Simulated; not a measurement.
# Which transitions make the dielectric constant of KBr?

KBr (space group Fm3̄m, No. 225), a = 6.600 Å. The response was computed with PBE, for independent particles, on a mesh of 8 × 8 × 8 k-points, with Gaussian lines of 0.17 eV full width.

By the Kramers–Kronig relation, ε₂ at all energies fixes ε₁ at zero, which with the ions held still is ε∞.

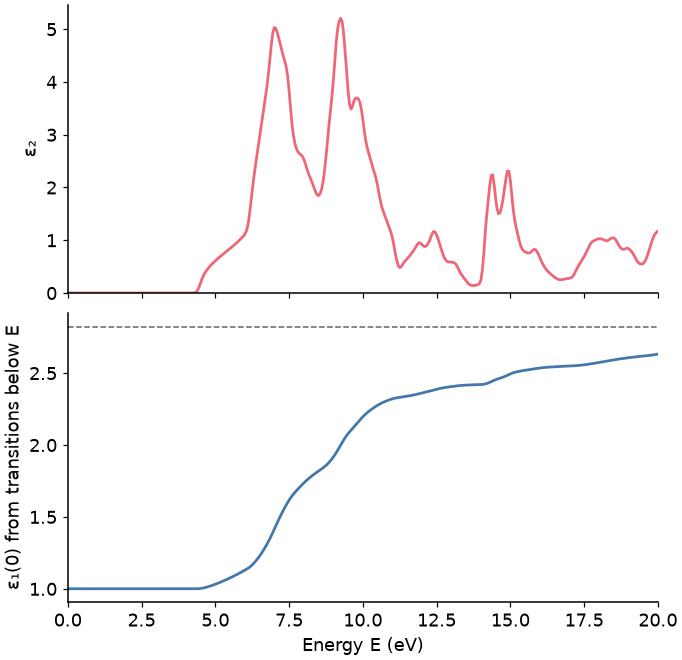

The lower curve adds up the transitions by ε₁(0) = 1 + (2/π) ∫ ε₂(E)/E dE, from zero to the energy on the axis. The dashed line marks where the run's own curve of ε₁ starts, 2.82. Half of what exceeds 1 is reached at 9.0 eV; transitions above 12 eV add 0.46. The integral ends at 2.63; the missing 0.19 belongs to transitions beyond the plot. Weighted with E instead of 1/E, the same integral counts electrons: up to 20 eV it comes to 8.2 electrons for each KBr.

Local fields, left out here, as a rule lower ε∞. No excitons are included, and in a crystal with so wide a gap they dominate the measured onset. Since PBE tends to underestimate gaps, a measured ε∞ is probably lower.

The run (SCF and optical response, PBE, KBr, 2 atoms, k-mesh 6×6×6, cutoff 420 eV, dense mesh 8×8×8) took 9.6 s on 4 threads of Arm Neoverse N1, shared host.
